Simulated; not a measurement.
# AlH₂O (doublet): PBE, BLYP, r2SCAN, B97M-V, PBE0, B3LYP, wB97M-V, B2PLYP over vertical spin and charge gaps, def2-QZVPP

Aim: run AlH₂O (doublet) with these functionals over vertical spin and charge gaps, and hold them against the top wave-function level at the same points.

Program: an electronic-structure code, Gaussian basis. Level of theory: def2-QZVPP, all electrons in the functionals, frozen cores in the correlation of double hybrids and RPA. These are calculated values, not measurements.

Plan: PBE, BLYP, r2SCAN, B97M-V, PBE0, B3LYP, wB97M-V, B2PLYP, at charge 0, doublet; charge 0, quartet; charge 1, singlet; charge 1, triplet.

2 further runs of the same task are left out: 2 set aside as unsound or not needed.

### Step 1. The system

The geometry is a PBE0/def2-TZVP stationary point (not a proven minimum).

4 atoms, charge 0, spin multiplicity 2.

Atoms are counted from 1 here; the program's logs count them from 0.

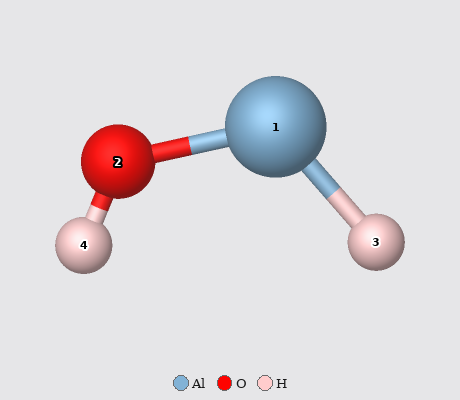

The geometry (aluminium light blue, oxygen red, hydrogen pink); atoms are numbered from 1 in the order of the file.

Coordinates:

| atom | x (Å) | y (Å) | z (Å) |
| --- | --- | --- | --- |
| Al1 | 0.0000 | -0.0790 | 0.6344 |
| O2 | 0.0000 | 0.0002 | -1.0633 |
| H3 | 0.0000 | 1.3020 | 1.4673 |
| H4 | 0.0000 | 0.8101 | -1.5729 |

No dispersion term is added; B97M-V, wB97M-V hold VV10 nonlocal correlation. B3LYP takes the VWN-RPA correlation.

The geometry shown and the zero of energy belong to the point charge 0, doublet. The yardstick, UCCSD(T), and other wave-function levels (R restricted, U unrestricted, valence and pair active spaces) come from earlier runs.

### Step 2. PBE, charge 0, doublet

Contents of in.yaml:

```yaml
crystal:
  periodic: [false, false, false]
  atoms:
    - {symbol: Al, position_ang: [0.000000, -0.079020, 0.634433]}
    - {symbol: O, position_ang: [0.000000, 0.000201, -1.063260]}
    - {symbol: H, position_ang: [0.000000, 1.302005, 1.467317]}
    - {symbol: H, position_ang: [0.000000, 0.810086, -1.572931]}
basis:
  gaussian: {orbitals: "def2-QZVPP.json"}
magnetization: {spin_polarized: true, initial_magnetization: 1}
hamiltonian: {xc: {name: PBE}}
output: {orbitals: {seedname: orbitals}}
```

On the command line:

```
$ dft run in.yaml --threads 1 --pin off --events-out ev --progress --plain --max-ram 2393MiB
```

Standard output (excerpt; [...] marks lines left out):

```text
Functional definition: PBE
  name "PBE"
  cite "Perdew, Burke & Ernzerhof, Phys. Rev. Lett. 77, 3865 (1996) doi:10.1103/PhysRevLett.77.3865"
  parent pbe
[...]
656 factors; their error is unknown
[...]
mean field -8672.06309706 eV, -318.6924406816 hartree, gradient 3.7e-5 eV, S^2 0.752420; 0 other end points of the search recorded, 0 dependent functions left out
reference -8672.06314493 eV, -318.6924424408 hartree; 12, 11 occupied and 175, 176 virtual orbitals, 656 factors
Total energy: -8672.06314493 eV, -318.6924424408 hartree
```

Run time: 3 s. Hardware: 1 thread of Arm Neoverse V2, shared host.

From the report: ⟨S²⟩ of the determinant 0.752 (pure doublet: 0.75).

### Step 3. PBE, charge 0, quartet

in.yaml: that of step 2 with these lines changed.

```diff
@@ -9,3 +9,3 @@
   gaussian: {orbitals: "def2-QZVPP.json"}
-magnetization: {spin_polarized: true, initial_magnetization: 1}
+magnetization: {spin_polarized: true, initial_magnetization: 3}
 hamiltonian: {xc: {name: PBE}}
```

Launched as before.

Standard output (excerpt; [...] marks lines left out):

```text
Functional definition: PBE
  name "PBE"
  cite "Perdew, Burke & Ernzerhof, Phys. Rev. Lett. 77, 3865 (1996) doi:10.1103/PhysRevLett.77.3865"
  parent pbe
[...]
656 factors; their error is unknown
[...]
mean field -8666.69563863 eV, -318.4951902223 hartree, gradient 1.3e-5 eV, S^2 3.754133; 11 other end points of the search recorded, 0 dependent functions left out
reference -8666.69569177 eV, -318.4951921753 hartree; 13, 10 occupied and 174, 177 virtual orbitals, 656 factors
Total energy: -8666.69569177 eV, -318.4951921753 hartree
```

Wall time 17 s (1 thread of Arm Neoverse V2, shared host); peak memory 0.35 GiB.

From the report: ⟨S²⟩ of the determinant 3.754 (pure quartet: 3.75).

From charge 0, doublet: +5.367 eV.

### Step 4. PBE, charge 1, singlet

in.yaml: that of step 3 with these lines changed.

```diff
@@ -9,3 +9,3 @@
   gaussian: {orbitals: "def2-QZVPP.json"}
-magnetization: {spin_polarized: true, initial_magnetization: 3}
+total_charge: 1
 hamiltonian: {xc: {name: PBE}}
```

The command is unchanged.

Standard output (excerpt; [...] marks lines left out):

```text
Functional definition: PBE
  name "PBE"
  cite "Perdew, Burke & Ernzerhof, Phys. Rev. Lett. 77, 3865 (1996) doi:10.1103/PhysRevLett.77.3865"
  parent pbe
[...]
656 factors; their error is unknown
[...]
mean field -8663.96988830 eV, -318.3950207452 hartree, gradient 2.4e-5 eV, S^2 0.000000; 0 other end points of the search recorded, 0 dependent functions left out
reference -8663.96992528 eV, -318.3950221042 hartree; 11, 11 occupied and 176, 176 virtual orbitals, 656 factors
Total energy: -8663.96992528 eV, -318.3950221042 hartree
```

Run time: 1.9 s. Hardware: 1 thread of Arm Neoverse V2, shared host.

From charge 0, doublet: +8.093 eV.

### Step 5. PBE, charge 1, triplet

in.yaml: that of step 4 with these lines changed.

```diff
@@ -10,2 +10,3 @@
 total_charge: 1
+magnetization: {spin_polarized: true, initial_magnetization: 2}
 hamiltonian: {xc: {name: PBE}}
```

Same command.

Standard output (excerpt; [...] marks lines left out):

```text
Functional definition: PBE
  name "PBE"
  cite "Perdew, Burke & Ernzerhof, Phys. Rev. Lett. 77, 3865 (1996) doi:10.1103/PhysRevLett.77.3865"
  parent pbe
[...]
656 factors; their error is unknown
[...]
mean field -8660.98311610 eV, -318.2852588917 hartree, gradient 1.3e-5 eV, S^2 2.006939; 4 other end points of the search recorded, 0 dependent functions left out
reference -8660.98315742 eV, -318.2852604098 hartree; 12, 10 occupied and 175, 177 virtual orbitals, 656 factors
Total energy: -8660.98315742 eV, -318.2852604098 hartree
```

Run time: 7.5 s. Hardware: 1 thread of Arm Neoverse V2, shared host; peak memory 0.3 GiB.

From the report: ⟨S²⟩ of the determinant 2.007 (pure triplet: 2.00).

From charge 0, doublet: +11.080 eV.

### Step 6. BLYP, charge 0, doublet

in.yaml: that of step 5 with these lines changed.

```diff
@@ -9,5 +9,3 @@
   gaussian: {orbitals: "def2-QZVPP.json"}
-total_charge: 1
-magnetization: {spin_polarized: true, initial_magnetization: 2}
-hamiltonian: {xc: {name: PBE}}
-output: {orbitals: {seedname: orbitals}}
+magnetization: {spin_polarized: true, initial_magnetization: 1}
+hamiltonian: {xc: {name: BLYP}}
```

Launched as before.

Standard output (excerpt; [...] marks lines left out):

```text
Functional definition: BLYP
  name "BLYP"
  cite "Becke, Phys. Rev. A 38, 3098 (1988) doi:10.1103/PhysRevA.38.3098"
  cite "Lee, Yang & Parr, Phys. Rev. B 37, 785 (1988) doi:10.1103/PhysRevB.37.785"
[...]
656 factors; their error is unknown
[...]
mean field -8677.89830791 eV, -318.9068807250 hartree, gradient 4.6e-5 eV, S^2 0.752322; 0 other end points of the search recorded, 0 dependent functions left out
reference -8677.89860393 eV, -318.9068916036 hartree; 12, 11 occupied and 175, 176 virtual orbitals, 656 factors
Total energy: -8677.89860393 eV, -318.9068916036 hartree
```

Wall time 3.3 s (1 thread of Arm Neoverse V2, shared host).

From the report: ⟨S²⟩ of the determinant 0.752 (pure doublet: 0.75).

### Step 7. BLYP, charge 0, quartet

in.yaml: that of step 6 with these lines changed.

```diff
@@ -9,3 +9,3 @@
   gaussian: {orbitals: "def2-QZVPP.json"}
-magnetization: {spin_polarized: true, initial_magnetization: 1}
+magnetization: {spin_polarized: true, initial_magnetization: 3}
 hamiltonian: {xc: {name: BLYP}}
```

Launched as before.

Standard output (excerpt; [...] marks lines left out):

```text
Functional definition: BLYP
  name "BLYP"
  cite "Becke, Phys. Rev. A 38, 3098 (1988) doi:10.1103/PhysRevA.38.3098"
  cite "Lee, Yang & Parr, Phys. Rev. B 37, 785 (1988) doi:10.1103/PhysRevB.37.785"
[...]
656 factors; their error is unknown
[...]
mean field -8672.34241437 eV, -318.7027054033 hartree, gradient 6.3e-6 eV, S^2 3.754717; 11 other end points of the search recorded, 0 dependent functions left out
reference -8672.34271393 eV, -318.7027164119 hartree; 13, 10 occupied and 174, 177 virtual orbitals, 656 factors
Total energy: -8672.34271393 eV, -318.7027164119 hartree
```

It took 18 s on 1 thread of Arm Neoverse V2, shared host; peak memory 0.35 GiB.

From the report: ⟨S²⟩ of the determinant 3.755 (pure quartet: 3.75).

From charge 0, doublet: +5.556 eV.

### Step 8. BLYP, charge 1, singlet

in.yaml: that of step 7 with these lines changed.

```diff
@@ -9,3 +9,3 @@
   gaussian: {orbitals: "def2-QZVPP.json"}
-magnetization: {spin_polarized: true, initial_magnetization: 3}
+total_charge: 1
 hamiltonian: {xc: {name: BLYP}}
```

The command is unchanged.

Standard output (excerpt; [...] marks lines left out):

```text
Functional definition: BLYP
  name "BLYP"
  cite "Becke, Phys. Rev. A 38, 3098 (1988) doi:10.1103/PhysRevA.38.3098"
  cite "Lee, Yang & Parr, Phys. Rev. B 37, 785 (1988) doi:10.1103/PhysRevB.37.785"
[...]
656 factors; their error is unknown
[...]
mean field -8669.90897430 eV, -318.6132781301 hartree, gradient 1.9e-5 eV, S^2 0.000000; 0 other end points of the search recorded, 0 dependent functions left out
reference -8669.90925018 eV, -318.6132882687 hartree; 11, 11 occupied and 176, 176 virtual orbitals, 656 factors
Total energy: -8669.90925018 eV, -318.6132882687 hartree
```

It took 2 s on 1 thread of Arm Neoverse V2, shared host.

From charge 0, doublet: +7.989 eV.

### Step 9. BLYP, charge 1, triplet

in.yaml: that of step 8 with these lines changed.

```diff
@@ -10,2 +10,3 @@
 total_charge: 1
+magnetization: {spin_polarized: true, initial_magnetization: 2}
 hamiltonian: {xc: {name: BLYP}}
```

The command is unchanged.

Standard output (excerpt; [...] marks lines left out):

```text
Functional definition: BLYP
  name "BLYP"
  cite "Becke, Phys. Rev. A 38, 3098 (1988) doi:10.1103/PhysRevA.38.3098"
  cite "Lee, Yang & Parr, Phys. Rev. B 37, 785 (1988) doi:10.1103/PhysRevB.37.785"
[...]
656 factors; their error is unknown
[...]
mean field -8666.91745410 eV, -318.5033417904 hartree, gradient 2.2e-6 eV, S^2 2.006873; 4 other end points of the search recorded, 0 dependent functions left out
reference -8666.91773144 eV, -318.5033519827 hartree; 12, 10 occupied and 175, 177 virtual orbitals, 656 factors
Total energy: -8666.91773144 eV, -318.5033519827 hartree
```

It took 9 s on 1 thread of Arm Neoverse V2, shared host; peak memory 0.3 GiB.

From the report: ⟨S²⟩ of the determinant 2.007 (pure triplet: 2.00).

From charge 0, doublet: +10.981 eV.

### Step 10. r2SCAN, charge 0, doublet

in.yaml: that of step 9 with these lines changed.

```diff
@@ -9,4 +9,3 @@
   gaussian: {orbitals: "def2-QZVPP.json"}
-total_charge: 1
-magnetization: {spin_polarized: true, initial_magnetization: 2}
-hamiltonian: {xc: {name: BLYP}}
+magnetization: {spin_polarized: true, initial_magnetization: 1}
+hamiltonian: {xc: {name: r2SCAN}}
```

Launched as before.

Standard output (excerpt; [...] marks lines left out):

```text
Functional definition: r2SCAN
  name "r2SCAN"
  cite "Furness, Kaplan, Ning, Perdew & Sun, J. Phys. Chem. Lett. 11, 8208 (2020) doi:10.1021/acs.jpclett.0c02405"
  cite "Furness, Kaplan, Ning, Perdew & Sun, J. Phys. Chem. Lett. 11, 9248 (2020) doi:10.1021/acs.jpclett.0c03077"
  parent r2scan
[...]
656 factors; their error is unknown
[...]
mean field -8676.27294727 eV, -318.8471498232 hartree, gradient 5.5e-5 eV, S^2 0.754726; 0 other end points of the search recorded, 0 dependent functions left out
reference -8676.27296697 eV, -318.8471505472 hartree; 12, 11 occupied and 175, 176 virtual orbitals, 656 factors
Total energy: -8676.27296697 eV, -318.8471505472 hartree
```

It took 6 s on 1 thread of Arm Neoverse V2, shared host.

From the report: ⟨S²⟩ of the determinant 0.755 (pure doublet: 0.75).

### Step 11. r2SCAN, charge 0, quartet

in.yaml: that of step 10 with these lines changed.

```diff
@@ -9,3 +9,3 @@
   gaussian: {orbitals: "def2-QZVPP.json"}
-magnetization: {spin_polarized: true, initial_magnetization: 1}
+magnetization: {spin_polarized: true, initial_magnetization: 3}
 hamiltonian: {xc: {name: r2SCAN}}
```

Launched as before.

Standard output (excerpt; [...] marks lines left out):

```text
Functional definition: r2SCAN
  name "r2SCAN"
  cite "Furness, Kaplan, Ning, Perdew & Sun, J. Phys. Chem. Lett. 11, 8208 (2020) doi:10.1021/acs.jpclett.0c02405"
  cite "Furness, Kaplan, Ning, Perdew & Sun, J. Phys. Chem. Lett. 11, 9248 (2020) doi:10.1021/acs.jpclett.0c03077"
  parent r2scan
[...]
656 factors; their error is unknown
[...]
mean field -8670.93185301 eV, -318.6508682293 hartree, gradient 1.6e-5 eV, S^2 3.759910; 5 other end points of the search recorded, 0 dependent functions left out
reference -8670.93187746 eV, -318.6508691280 hartree; 13, 10 occupied and 174, 177 virtual orbitals, 656 factors
Total energy: -8670.93187746 eV, -318.6508691280 hartree
```

It took 18 s on 1 thread of Arm Neoverse V2, shared host; peak memory 0.34 GiB.

From the report: ⟨S²⟩ of the determinant 3.760 (pure quartet: 3.75).

From charge 0, doublet: +5.341 eV.

### Step 12. r2SCAN, charge 1, singlet

in.yaml: that of step 11 with these lines changed.

```diff
@@ -9,3 +9,3 @@
   gaussian: {orbitals: "def2-QZVPP.json"}
-magnetization: {spin_polarized: true, initial_magnetization: 3}
+total_charge: 1
 hamiltonian: {xc: {name: r2SCAN}}
```

Launched as before.

Standard output (excerpt; [...] marks lines left out):

```text
Functional definition: r2SCAN
  name "r2SCAN"
  cite "Furness, Kaplan, Ning, Perdew & Sun, J. Phys. Chem. Lett. 11, 8208 (2020) doi:10.1021/acs.jpclett.0c02405"
  cite "Furness, Kaplan, Ning, Perdew & Sun, J. Phys. Chem. Lett. 11, 9248 (2020) doi:10.1021/acs.jpclett.0c03077"
  parent r2scan
[...]
656 factors; their error is unknown
[...]
mean field -8668.04643601 eV, -318.5448311106 hartree, gradient 6.6e-5 eV, S^2 0.000000; 0 other end points of the search recorded, 0 dependent functions left out
reference -8668.04644676 eV, -318.5448315054 hartree; 11, 11 occupied and 176, 176 virtual orbitals, 656 factors
Total energy: -8668.04644676 eV, -318.5448315054 hartree
```

Wall time 3.1 s (1 thread of Arm Neoverse V2, shared host).

From charge 0, doublet: +8.227 eV.

### Step 13. r2SCAN, charge 1, triplet

in.yaml: that of step 12 with these lines changed.

```diff
@@ -10,2 +10,3 @@
 total_charge: 1
+magnetization: {spin_polarized: true, initial_magnetization: 2}
 hamiltonian: {xc: {name: r2SCAN}}
```

Launched as before.

Standard output (excerpt; [...] marks lines left out):

```text
Functional definition: r2SCAN
  name "r2SCAN"
  cite "Furness, Kaplan, Ning, Perdew & Sun, J. Phys. Chem. Lett. 11, 8208 (2020) doi:10.1021/acs.jpclett.0c02405"
  cite "Furness, Kaplan, Ning, Perdew & Sun, J. Phys. Chem. Lett. 11, 9248 (2020) doi:10.1021/acs.jpclett.0c03077"
  parent r2scan
[...]
656 factors; their error is unknown
[...]
mean field -8665.14677007 eV, -318.4382703525 hartree, gradient 4.9e-6 eV, S^2 2.017164; 4 other end points of the search recorded, 0 dependent functions left out
reference -8665.14678390 eV, -318.4382708610 hartree; 12, 10 occupied and 175, 177 virtual orbitals, 656 factors
Total energy: -8665.14678390 eV, -318.4382708610 hartree
```

It took 14 s on 1 thread of Arm Neoverse V2, shared host; peak memory 0.34 GiB.

From the report: ⟨S²⟩ of the determinant 2.017 (pure triplet: 2.00).

From charge 0, doublet: +11.126 eV.

(Part 1 of 3 ends here.)
